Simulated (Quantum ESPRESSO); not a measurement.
# Neighbours in HfSiO₄, shell by shell

Hafnon (HfSiO₄) in the tetragonal space group I4₁/amd, with a = 6.624 Å and c = 6.006 Å. Cell and atoms were relaxed with PBE in Quantum ESPRESSO.

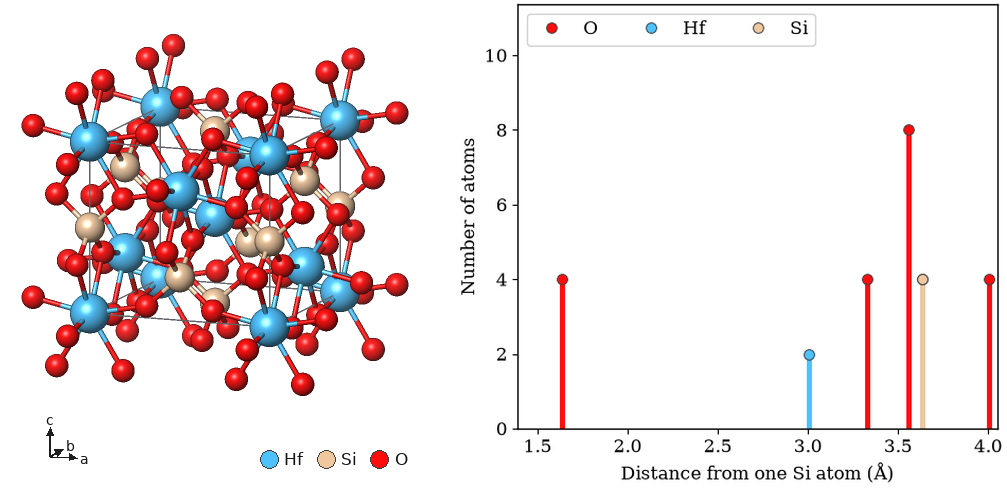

Counting outward from one Si, the atoms come in shells: 4 O at 1.64 Å, 2 Hf at 3.00 Å, 4 O at 3.33 Å and 8 O at 3.55 Å. A pair distribution function has its peaks at these distances, each broadened by the atoms' motion. The nearest other Si atoms lie 3.64 Å away, 2.22 times as far as the first shell.

| distance (Å) | element | atoms |
| --- | --- | --- |
| 1.636 | O | 4 |
| 3.003 | Hf | 2 |
| 3.328 | O | 4 |
| 3.554 | O | 8 |
| 3.637 | Hf | 4 |
| 3.637 | Si | 4 |
| 4.005 | O | 4 |

The run (Quantum ESPRESSO's pw.x, cell relaxation, PBE, HfSiO4, 12 atoms, k-mesh 4×4×4, cutoff 1142.9 eV) took 4.2 min on 4 MPI ranks of Arm Neoverse V2, shared host.

[This study's Quantum ESPRESSO runs used version 7.5.]
